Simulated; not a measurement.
# CH₁₀AsNSi: single-point calculation

System: CH₁₀AsNSi.
Method: RKS PBE0-D4/def2-TZVPP.

The geometry is the product side of a reaction. The reaction was set up to form Si1–As7 and C2–H6 and to break Si1–C2 and H6–As7 (atoms counted from 1 in the order of the input); sticks are drawn by distance alone. The geometry comes from this level: PBE0-D4/def2-TZVP.

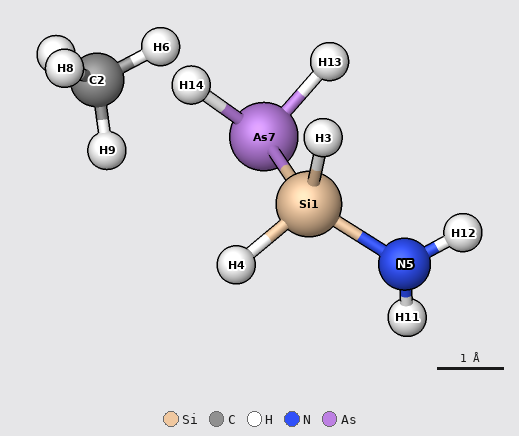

Figure 1. The structure (ball-and-stick view, seen at a tilt; atoms are numbered from 1 in the order of the input). Bond lengths as drawn: As–H 1.52 Å, As–Si 2.38 Å, C–H 1.09 Å, H–N 1.01 Å, H–Si 1.49 Å and N–Si 1.72 Å.

**Results in brief**

- outcome: converged
- total energy: −71397.6109 eV
- mean-field energy: −71397.3890 eV
- dispersion energy: −0.2219 eV
- SCF solution under orbital rotations: stable
- HOMO: −6.83 eV
- LUMO: 0.13 eV
- hardware: 8 threads of Arm Neoverse V1, 23 GiB of memory available, shared host
- wall time: 2.9 s (CPU time 20 s)
- peak memory: 0.9 GiB

**The input**
```yaml
crystal:
  periodic: [false, false, false]
  atoms:
    - {symbol: Si, position_ang: [-0.142232, 0.557379, -1.161983]}
    - {symbol: C, position_ang: [0.233442, -2.095005, 1.822301]}
    - {symbol: H, position_ang: [1.207421, -0.003517, -0.897976]}
    - {symbol: H, position_ang: [-1.152802, -0.532467, -1.209292]}
    - {symbol: N, position_ang: [-0.076169, 1.304612, -2.709606]}
    - {symbol: H, position_ang: [1.075785, -1.456176, 1.558067]}
    - {symbol: As, position_ang: [-0.835781, 2.005018, 0.591382]}
    - {symbol: H, position_ang: [0.587364, -3.111838, 1.990739]}
    - {symbol: H, position_ang: [-0.491783, -2.094187, 1.008704]}
    - {symbol: H, position_ang: [-0.238119, -1.718900, 2.729947]}
    - {symbol: H, position_ang: [-0.915531, 1.666670, -3.133283]}
    - {symbol: H, position_ang: [0.719443, 1.874310, -2.948760]}
    - {symbol: H, position_ang: [0.543929, 2.640005, 0.704080]}
    - {symbol: H, position_ang: [-0.514968, 0.964295, 1.655679]}
basis:
  gaussian: {orbitals: def2-TZVPP}
hamiltonian: {xc: pbe0, dispersion: d4}
output: {orbitals: {seedname: orbitals}}
```

Launch command:
```bash
dft run in.yaml --threads 8 --pin off --events-out ev --progress --plain --max-ram 19148MiB
```

**What the program printed**
```
Functional definition: PBE0
  name "PBE0"
  cite "Adamo & Barone, J. Chem. Phys. 110, 6158 (1999) doi:10.1063/1.478522"
  cite "Perdew, Burke & Ernzerhof, Phys. Rev. Lett. 77, 3865 (1996) doi:10.1103/PhysRevLett.77.3865"
  parent pbe
  parameter a = 0.25
  parameter kappa = 0.804
  parameter beta = 0.06672455060314922
  exchange = (1 - a)*pbe_x(kappa = kappa, mu = beta*pi^2/3) + a*exact_x
  correlation = pbe_c(beta = beta)
1639 factors; their error is unknown
mean field evaluation 1: about -71386.6719 eV, gradient 7.3e1 eV
mean field evaluation 2: about -71376.7178 eV, gradient 9.3e1 eV
mean field evaluation 4: about -71397.0781 eV, gradient 4.9e0 eV
mean field evaluation 8: about -71397.1279 eV, gradient 5.1e-2 eV
mean field evaluation 16: about -71397.3890 eV, gradient 1.0e-4 eV
mean field -71397.38901045 eV, -2623.8056512455 hartree, gradient 1.5e-5 eV, S^2 0.000000; 0 other end points of the search recorded, 0 dependent functions left out
reference -71397.38904788 eV, -2623.8056526211 hartree; 35, 35 occupied and 257, 257 virtual orbitals, 1639 factors
Total energy: -71397.61090291 eV, -2623.8138056429 hartree
```

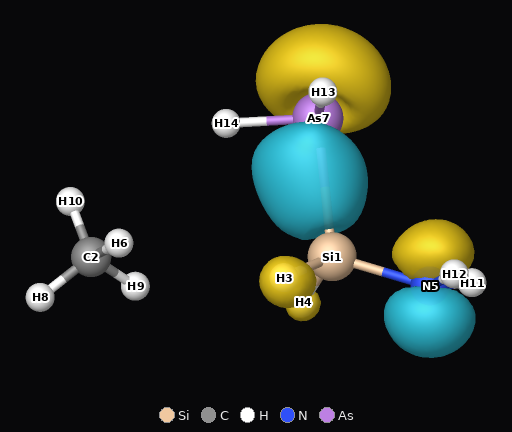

Figure 2. The HOMO at ±0.15 Å⁻³ᐟ² (yellow and cyan are the two phases), seen face on. It lies mainly on As7 (50 %), N5 (20 %) and Si1 (15 %). Its energy is −6.83 eV.

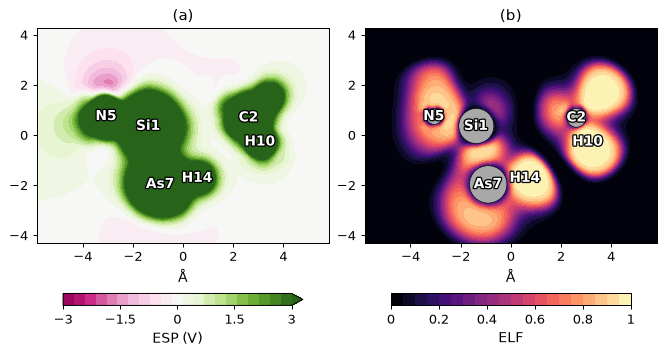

Figure 3. (a) molecular electrostatic potential; (b) ELF on the plane of atoms N5, Si1 and As7. Grey discs, where drawn, cover atomic cores. C2···Si1 (4.01 Å): the ELF is only about 0 between them (a non-bonded, intermolecular contact). Si–N (1.72 Å): the ELF peaks at about 0.90 between the atoms (a polar covalent bond). As–H (1.52 Å): the ELF climbs to about 1 towards the hydrogen.

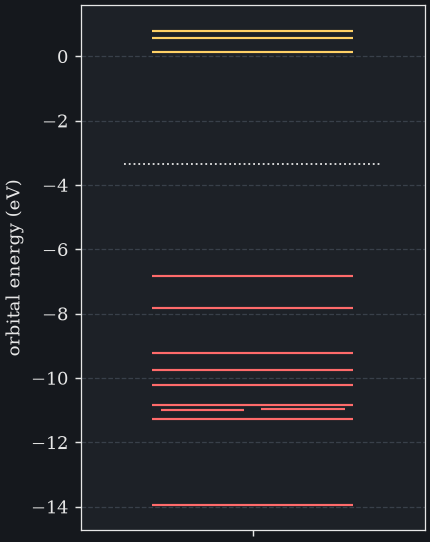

Figure 4. Orbital energies near the frontier; the dotted line parts filled from empty levels, and levels within 0.02 eV of each other stand side by side. Highest filled −6.83 eV, lowest empty 0.13 eV, 6.96 eV apart.
